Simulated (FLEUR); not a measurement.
**MnS2 monolayer: anisotropy and exchange couplings by force theorems**

Aim: the anisotropy and exchange couplings of MnS2 monolayer from single passes in the potential of one collinear state.

Method: LDA (VWN); all-electron FLAPW film, Dirac cores, scalar-relativistic bands, in FLEUR MaX-R8.1.

## Step 1: The structure

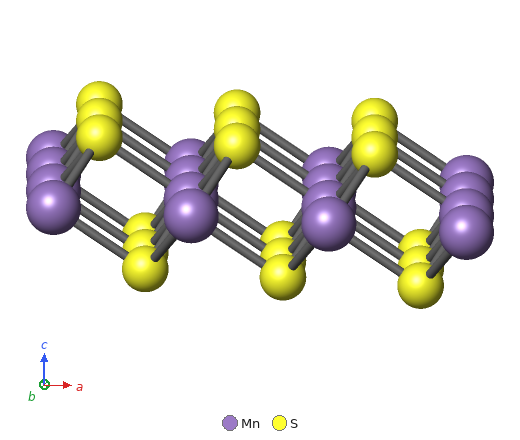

Start, viewed nearly edge on; manganese light purple, sulfur yellow. 3×3×1 cells are drawn. Some periodic images of atoms are drawn too.

The cell holds 3 atoms: 1 Mn and 2 S. Cell: a = 3.362 Å, b = 3.362 Å, c = 17.614 Å, α = 90.0°, β = 90.0°, γ = 120.0°. It derives from MnS2. One layer cut from the bulk crystal, unrelaxed. Vacuum lies along c.

Coordinates:

```
Mn S
1.0
     3.36216    0.00000    0.00000
    -1.68108    2.91171    0.00000
     0.00000    0.00000   17.61413
Mn S
1 2
Direct
  0.00000 0.00000 0.50000
  0.33333 0.66667 0.57420
  0.66667 0.33333 0.42579
```

## Step 2: Self-consistent state

The force theorems are single passes in this state's potential, so it has to be converged first.

No symmetry is used, so that later steps may turn the spins freely; k and −k are joined. FLEUR takes the sheet as a true film: the images along c are dropped, heights are typed in bohr, and the vacuum on both sides is semi-infinite. inpgen writes inp.xml from crystal.txt; cutoffs, mixing, functional, smearing and local orbitals are then set in the file. The k list scf (kpts.xml, not shown) is a Γ-centred 6×6×1 mesh; where the ranks do not divide the number of points, some are split in two of half the weight.

inp.xml reads:

```
<?xml version="1.0" encoding="UTF-8" standalone="no"?>
<fleurInput fleurInputVersion="0.39">
   <comment>
      MnS2
   </comment>
   <calculationSetup>
      <cutoffs Kmax="4.4" Gmax="13.2" GmaxXC="13.2" numbands="0"/>
      <scfLoop itmax="120" minDistance="0.00002" maxIterBroyd="15" imix="Anderson" alpha="0.03" precondParam="0.0" spinf="2.0" sdNocoIR="T"/>
      <coreElectrons ctail="F" frcor="F" kcrel="0" coretail_lmax="0"/>
      <xcFunctional name="vwn" relativisticCorrections="F"/>
      <magnetism jspins="2" l_noco="F" l_ss="F">
         <qss>0.0 0.0 0.0</qss>
         <mtNocoParams l_mperp="F" l_mtNocoPot="F" l_relaxSQA="F" mag_mixing_scheme="0" mix_RelaxWeightOffD="1.0" l_constrained="F" mix_constr="1.0"/>
         <sourceFreeMag l_sourceFree="F" l_scaleMag="F" mag_scale="1.0"/>
      </magnetism>
      <soc l_soc="F" theta="0.0" phi="0.0" spav="F"/>
      <expertModes spex="0" secvar="F"/>
      <geometryOptimization l_f="F" forcealpha="1.0" forcemix="BFGS" epsdisp="0.00001" epsforce="0.00001"/>
      <ldaU l_linMix="F" mixParam="0.05" spinf="1.0"/>
   </calculationSetup>
   <cell>
      <bzIntegration valenceElectrons="27.0" mode="hist" fermiSmearingEnergy="0.00183747">
         <kPointListSelection listName="scf"/>
         <xi:include xmlns:xi="http://www.w3.org/2001/XInclude" href="kpts.xml"> </xi:include>
      </bzIntegration>
      <xi:include xmlns:xi="http://www.w3.org/2001/XInclude" href="sym.xml"> </xi:include>
      <filmLattice scale="1.0" dVac="9.06" dTilda="11.56">
         <bravaisMatrixFilm>
            <row-1>    6.3535575462837635     0.0000000606413113</row-1>
            <row-2>   -3.1767788256573706     5.5023422091659580</row-2>
         </bravaisMatrixFilm>
         <vacuumEnergyParameters vacuum="1" spinUp="-.25" spinDown="-.25"/>
         <vacuumEnergyParameters vacuum="2" spinUp="-.25" spinDown="-.25"/>
      </filmLattice>
   </cell>
   <atomSpecies>
      <species name="Manganese 4.500" element="Mn" atomicNumber="25">
         <mtSphere radius="2.54" gridPoints="839" logIncrement="0.015"/>
         <atomicCutoffs lmax="10" lnonsphr="8"/>
         <electronConfig flipSpins="F">
            <coreConfig>(1s1/2) (2s1/2) (2p1/2) (2p3/2)</coreConfig>
            <valenceConfig>(3s1/2) (3p1/2) (3p3/2) (4s1/2) (3d3/2) (3d5/2)</valenceConfig>
            <stateOccupation state="(3d3/2)" spinUp="1.75" spinDown="0.25"/>
            <stateOccupation state="(3d5/2)" spinUp="3.0" spinDown="0.0"/>
         </electronConfig>
         <energyParameters s="4" p="4" d="3" f="4"/>
         <lo type="SCLO" l="0" n="3" eDeriv="0"/>
         <lo type="SCLO" l="1" n="3" eDeriv="0"/>
      </species>
      <species name="Sulfur (S)" element="S" atomicNumber="16">
         <mtSphere radius="1.66" gridPoints="549" logIncrement="0.021"/>
         <atomicCutoffs lmax="6" lnonsphr="4"/>
         <electronConfig flipSpins="F">
            <coreConfig>(1s1/2) (2s1/2) (2p1/2) (2p3/2)</coreConfig>
            <valenceConfig>(3s1/2) (3p1/2) (3p3/2)</valenceConfig>
            <stateOccupation state="(3p1/2)" spinUp="0.666667" spinDown="0.666667"/>
            <stateOccupation state="(3p3/2)" spinUp="1.333333" spinDown="1.333333"/>
         </electronConfig>
         <energyParameters s="3" p="3" d="3" f="4"/>
      </species>
   </atomSpecies>
   <atomGroups>
      <atomGroup species="Manganese 4.500">
         <filmPos label="                   1">.0000000000 .0000000000 .0000000000</filmPos>
         <force calculate="T" relaxXYZ="TTT"/>
         <nocoParams  alpha="0.0" beta="0.0"/>
      </atomGroup>
      <atomGroup species="Sulfur (S)">
         <filmPos label="                   2">1.000/3.000 -1.000/3.000 2.4699785654</filmPos>
         <force calculate="T" relaxXYZ="TTT"/>
         <nocoParams  alpha="0.0" beta="0.0"/>
      </atomGroup>
      <atomGroup species="Sulfur (S)">
         <filmPos label="                   3">-1.000/3.000 1.000/3.000 -2.4699785654</filmPos>
         <force calculate="T" relaxXYZ="TTT"/>
         <nocoParams  alpha="0.0" beta="0.0"/>
      </atomGroup>
   </atomGroups>
   <output dos="F" band="F" slice="F">
      <bandDOS minEnergy="-.5*Htr" maxEnergy="0.5*Htr" sigma="0.015" storeEVData="T"/>
      <plotting iplot="0" polar="F">
         <plot TwoD="T" vec1="  1.0  0.0  0.0" vec2="  0.0  1.0  0.0" vec3="  0.0  0.0  1.0" zero="  0.0  0.0 -0.5" file="plot"/>
      </plotting>
      <moessbauerParams electricFieldGradient="F" isomerShift="F" coreHyperfine="F" valenceHyperfine="F"/>
   </output>
</fleurInput>
```

crystal.txt reads:

```
MnS2
&input film=T cartesian=F /
3.36215786170  0.00000003209  0.00000000000
-1.68107895864  2.91171410372  0.00000000000
0.00000000000  0.00000000000  1.00000000000
1.8897261246
1.0 1.0 1.0

3
25 0.00000000000  0.00000000000  0.00000000000 : 4.500
16 0.33333333333  0.66666666667  2.46997856542
16 0.66666666667  0.33333333333  -2.46997856542

&kpt div1=6 div2=6 div3=1 gamma=T /
```

The run is started by

```
$ OMP_NUM_THREADS=1 inpgen -f crystal.txt -nosym -noco > inpgen.log  # inp.xml is then edited as shown
$ OMP_NUM_THREADS=1 mpirun -n 4 fleur_MPI > fleur.log
```

Output:

```text
Welcome to FLEUR        (www.flapw.de)
      MaX-Release 8.1          (www.max-centre.eu)

 ========== k-point set info ==========
 Selected k-point list: scf
 k-point list type: mesh
 0 x 0 x 0
 Number of k points: 20

 ------------Calculation Setup---------------------------
 Number of MPI-tasks      :            4
 Number of PE/node        :            4
 Number of OMP-threads    :            1
 k-points in parallel     :            4
 pe's per k-point         :            1
 No of k-point loops      :            5
 Eigenvalue solver        :       lapack
 Number of basis functions:          610
 Approximate size of matrices (H+S) per k-point:         0.011 GB
 --------------------------------------------------------
 Complex matrix made real
 Complex matrix made real
 Iteration:     1   Distance:      20.66656222 me/bohr^3
 Iteration:     2   Distance:      19.75855514 me/bohr^3
 Iteration:     3   Distance:      14.43017998 me/bohr^3
 Iteration:     4   Distance:      17.05142363 me/bohr^3
 Iteration:     5   Distance:       5.54754798 me/bohr^3
 Iteration:     6   Distance:       5.73538891 me/bohr^3
 Iteration:     7   Distance:       2.77995607 me/bohr^3
 Iteration:     8   Distance:       2.70857421 me/bohr^3
 Iteration:     9   Distance:       1.24273600 me/bohr^3
 Iteration:    10   Distance:       0.75737325 me/bohr^3
 Iteration:    11   Distance:       0.47417938 me/bohr^3
 Iteration:    12   Distance:       0.28016297 me/bohr^3
 Iteration:    13   Distance:       0.14405873 me/bohr^3
 Iteration:    14   Distance:       0.04905888 me/bohr^3
 Iteration:    15   Distance:       0.01519849 me/bohr^3
 Iteration:    16   Distance:       0.01517428 me/bohr^3
 Iteration:    17   Distance:       0.01501867 me/bohr^3
 Iteration:    18   Distance:       0.00509438 me/bohr^3
 Iteration:    19   Distance:       0.00111797 me/bohr^3
 Iteration:    20   Distance:       0.00087150 me/bohr^3
 Iteration:    21   Distance:       0.00042494 me/bohr^3
 Iteration:    22   Distance:       0.00007353 me/bohr^3
 Iteration:    23   Distance:       0.00007055 me/bohr^3
 Iteration:    24   Distance:       0.00002214 me/bohr^3
 Iteration:    25   Distance:       0.00002014 me/bohr^3
 Iteration:    26   Distance:       0.00000732 me/bohr^3

 ********************************************************************
 Run finished successfully
 Stop message:
   all done
 ********************************************************************

--- out.xml (last complete iteration) ---
<iteration numberForCurrentRun="   26" overallNumber="   26">
         [... left out ...]
         <bandgap value="0.0000000000" units="eV"/>
         <sumValenceSingleParticleEnergies value="-25.8895582660" units="Htr"/>
         <FermiEnergy value="-0.2241303235" units="Htr"/>
         <valenceDensity>
            <mtCharges spin="1">
               <mtCharge atomType="1" total="8.6792420" s="1.2446190" p="3.3423039" d="4.0314608" f="0.0484343"/>
               <mtCharge atomType="2" total="1.3252843" s="0.5167888" p="0.7946710" d="0.0128570" f="0.0008369"/>
               <mtCharge atomType="3" total="1.3252843" s="0.5167888" p="0.7946710" d="0.0128570" f="0.0008369"/>
            </mtCharges>
            <mtCharges spin="2">
               <mtCharge atomType="1" total="5.8004299" s="1.2047024" p="3.2901338" d="1.2487152" f="0.0435265"/>
               <mtCharge atomType="2" total="1.3347508" s="0.5142999" p="0.8102384" d="0.0097965" f="0.0003627"/>
               <mtCharge atomType="3" total="1.3347508" s="0.5142999" p="0.8102384" d="0.0097965" f="0.0003627"/>
            </mtCharges>
            <spinDependentCharge spin="1" total="14.9498196" interstitial="3.3523997" mtSpheres="11.3298105" vacuum1="0.1338047" vacuum2="0.1338047"/>
            <spinDependentCharge spin="2" total="12.0501813" interstitial="3.3242997" mtSpheres="8.4699315" vacuum1="0.1279750" vacuum2="0.1279750"/>
            <totalCharge value="27.0000009304"/>
         </valenceDensity>
         [... left out ...]
         <allElectronCharges>
            <spinDependentCharge spin="1" total="29.9498196" interstitial="3.3549097" mtSpheres="26.3273005" vacuum1="0.1338047" vacuum2="0.1338047"/>
            <spinDependentCharge spin="2" total="27.0501813" interstitial="3.3268106" mtSpheres="23.4674207" vacuum1="0.1279750" vacuum2="0.1279750"/>
            <totalCharge value="57.0000009656"/>
         </allElectronCharges>
         <magneticMomentsInMTSpheres units="muBohr">
            <globalMagMoment atomType="1" vec="0.00000   0.00000   2.87881"/>
            <localMagMoment atomType="1" vec="0.00000   0.00000   2.87881"/>
            <globalMagMoment atomType="2" vec="0.00000   0.00000  -0.00947"/>
            <localMagMoment atomType="2" vec="0.00000   0.00000  -0.00947"/>
            <globalMagMoment atomType="3" vec="0.00000   0.00000  -0.00947"/>
            <localMagMoment atomType="3" vec="0.00000   0.00000  -0.00947"/>
         </magneticMomentsInMTSpheres>
         <moessbauerParams unitsHFF="kG" unitsIS="e/bohr^3" unitsEFG="Htr/bohr^2">
         </moessbauerParams>
         <totalEnergy value="    -1952.6217921047" units="Htr">
            <sumOfEigenvalues value="    -1142.7563384439">
               <coreElectrons value="-1116.8667801779"/>
               <valenceElectrons value="-25.8895582660"/>
            </sumOfEigenvalues>
            <densityCoulombPotentialIntegral value="-2981.0044346731"/>
            <densityEffectivePotentialIntegral value="-3111.8611209255"/>
            <chargeDenXCDenIntegral value="-98.9358535440"/>
            <FockExchangeEnergyValence value="0.0000000000"/>
            <FockExchangeEnergyCore value="0.0000000000"/>
            <atomTypeDependentContributions atomType="1">
               <electronNucleiInteractionDifferentMTs value="1382.4563499223"/>
               <MadelungTerm value="0.2824223576"/>
            </atomTypeDependentContributions>
            <atomTypeDependentContributions atomType="2">
               <electronNucleiInteractionDifferentMTs value="463.7045916469"/>
               <MadelungTerm value="-11.3526964212"/>
            </atomTypeDependentContributions>
            <atomTypeDependentContributions atomType="3">
               <electronNucleiInteractionDifferentMTs value="463.7045916491"/>
               <MadelungTerm value="-11.3526964237"/>
            </atomTypeDependentContributions>
            <tkbTimesEntropy value="0.0004909761"/>
            <freeEnergy value="-1952.6222830808"/>
            <extrapolationTo0K value="-1952.6220375928"/>
         </totalEnergy>
         <densityConvergence units="me/bohr^3">
            <chargeDensity spin="1" distance="0.0000022800"/>
            <chargeDensity spin="2" distance="0.0000056956"/>
            <overallChargeDensity distance="0.0000046542"/>
            <spinDensity distance="0.0000073221"/>
         </densityConvergence>
      </iteration>
```

Elapsed: 1.8 min, on 4 MPI ranks of Intel Xeon Platinum 8488C (Sapphire Rapids), shared host; peak memory 1.1 GiB.

Spin moment in the muffin-tin sphere by atom:

```
atom  spin moment in the muffin-tin sphere (μB)
 Mn1                                       2.88
  S2                                      -0.01
  S3                                      -0.01
```

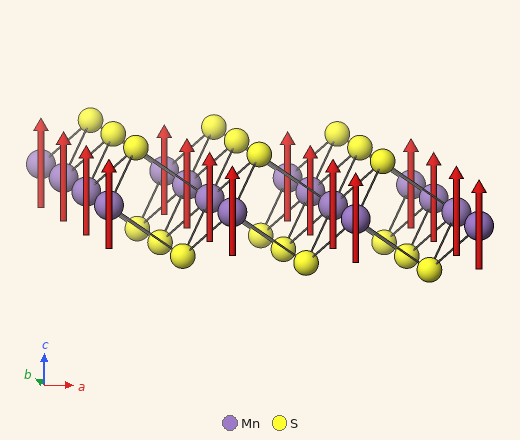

Spin moment in the muffin-tin sphere as arrows, the longest 2.88 μB. Up and down stand for the sign. Arrows give size and sign along the axis of quantisation, drawn up and down the page. 3×3×1 cells are drawn. Some periodic images of atoms are drawn too.

This step gave:

```
free energy                                                       : -53133.5591 eV
program's band gap on this mesh (in a metal only a level spacing) : 0 eV
magnetization                                                     : 2.900 μB
final state                                                       : ferromagnetic
```

After 26 cycles the largest moment stands at 2.88 μB.

## Step 3: Energy against the direction of the moments

Anisotropy is a small difference, so it is taken from sums over occupied states at a frozen potential, where most errors cancel.

One pass with spin–orbit coupling for each direction, from the saved density. Inversion lets half of the mesh serve, which the program's warning doesn't know. The k list mae (kpts.xml, not shown) is a Γ-centred 12×12×1 mesh.

Edit inp.xml of step 2 so:

```diff
@@ -6,4 +6,4 @@
    <calculationSetup>
-      <cutoffs Kmax="4.4" Gmax="13.2" GmaxXC="13.2" numbands="0"/>
-      <scfLoop itmax="120" minDistance="0.00002" maxIterBroyd="15" imix="Anderson" alpha="0.03" precondParam="0.0" spinf="2.0" sdNocoIR="T"/>
+      <cutoffs Kmax="4.4" Gmax="13.2" GmaxXC="13.2" numbands="99"/>
+      <scfLoop itmax="1" minDistance="0.00002" maxIterBroyd="15" imix="Anderson" alpha="0.03" precondParam="0.0" spinf="2.0" sdNocoIR="T"/>
       <coreElectrons ctail="F" frcor="F" kcrel="0" coretail_lmax="0"/>
@@ -15,3 +15,3 @@
       </magnetism>
-      <soc l_soc="F" theta="0.0" phi="0.0" spav="F"/>
+      <soc l_soc="T" theta="0.0" phi="0.0" spav="F"/>
       <expertModes spex="0" secvar="F"/>
@@ -22,3 +22,3 @@
       <bzIntegration valenceElectrons="27.0" mode="hist" fermiSmearingEnergy="0.00183747">
-         <kPointListSelection listName="scf"/>
+         <kPointListSelection listName="mae"/>
          <xi:include xmlns:xi="http://www.w3.org/2001/XInclude" href="kpts.xml"> </xi:include>
@@ -85,2 +85,5 @@
    </output>
+   <forceTheorem>
+      <MAE theta="0.0 1.5707963 1.5707963" phi="0.0 0.0 1.5707963"/>
+   </forceTheorem>
 </fleurInput>
```

The run is started by

```
$ OMP_NUM_THREADS=1 mpirun -n 4 fleur_MPI -warn_only > fleur.log
```

Output:

```text
[banner, memory and clock lines left out]
Welcome to FLEUR        (www.flapw.de)
      MaX-Release 8.1          (www.max-centre.eu)
************FLEUR-Warning*****************
Error message: k-point set is not compatible to missing time-reversal symmetry in calculation.
Error occurred in subroutine: gen_bz
Error from PE:0/4
Other PEs with error messages:
     1-k-point set is not compatible to missing time-reversal symmetry in calculation.
     2-k-point set is not compatible to missing time-reversal symmetry in calculation.
     3-k-point set is not compatible to missing time-reversal symmetry in calculation.
*****************************************

 ========== k-point set info ==========
 Selected k-point list: mae
 k-point list type: mesh
 0 x 0 x 0
 Number of k points: 76

************FLEUR-Warning*****************
Error message: k-point set is not compatible to missing time-reversal symmetry in calculation.
Error occurred in subroutine: gen_bz
Error from PE:1/4
Other PEs with error messages:
     2-k-point set is not compatible to missing time-reversal symmetry in calculation.
     3-k-point set is not compatible to missing time-reversal symmetry in calculation.
*****************************************
 [... set-up left out ...]
 ********************************************************************
 Run finished successfully
 Stop message:
   Forcetheorem MAE
 ********************************************************************

--- out.xml (force theorem) ---
<Forcetheorem_MAE Angles="3" units="Htr">
            <Angle theta="0.0000000" phi="0.0000000" ev-sum="-25.890735982"/>
            <Angle theta="1.5707963" phi="0.0000000" ev-sum="-25.890736837"/>
            <Angle theta="1.5707963" phi="1.5707963" ev-sum="-25.890736837"/>
         </Forcetheorem_MAE>
```

It took 42 s on 4 MPI ranks; peak memory 0.91 GiB; 2.8 min of CPU time.

Anisotropy energies, by row:

```
axis  x  y  z  band energy less the first axis' (meV a cell)
   z  0  0  1                                              0
   x  1  0  0                                       -0.02327
   y  0  1  0                                       -0.02327
```

Shape anisotropy is not in these numbers.

[end of part 1 of 2]

[Logs and program files are shortened in this print: banners, set-up blocks, solver, clock and traceback lines can be left out without a mark of their own.]

[Logs are printed without paths, hosts, clocks, repeated set-up lines and the standing remarks that a program may print on its own settings, such as how far it seeks lower states.]

[Hosts, paths, dates, database ids (printed as entryN), source tags and the programs' standing remarks are cut or masked in the printed files.]

[Where a cell is said to come from a database of computed structures, the database is the Materials Project.]
